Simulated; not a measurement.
# Which axis? Three views of BaIn₄

BaIn₄ (space group I4/mmm, No. 139), with a = 4.951 Å and c = 11.936 Å. The picture shows the structure after relaxing cell and atoms with PBEsol.

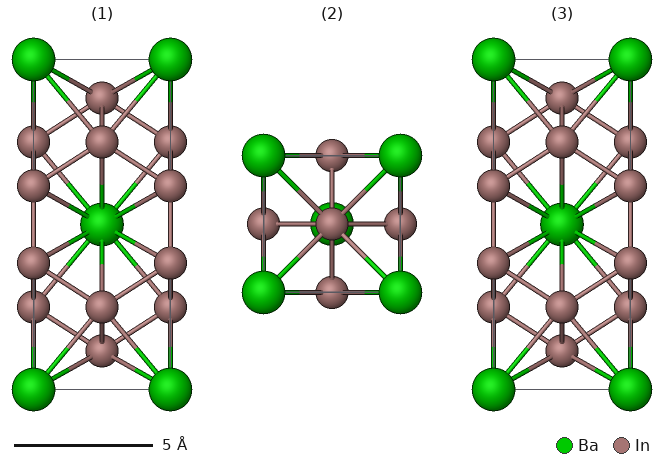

**Which panel looks down c?** Panel (2). Down c the outline of a tetragonal cell is a square, 4.95 Å on a side. The other two show rectangles of 4.95 by 11.94 Å.

Atoms that lie behind one another merge in such a view: the 27 balls drawn show at 17 places down a, 17 places down b and 9 places down c.

The run says nothing on whether this crystal structure is the stable one.

The run (cell relaxation, PBEsol, BaIn4, 5 atoms, k-mesh 11×11×11, cutoff 420 eV) took 4.6 min on 1 thread of Arm Neoverse N1, shared host.
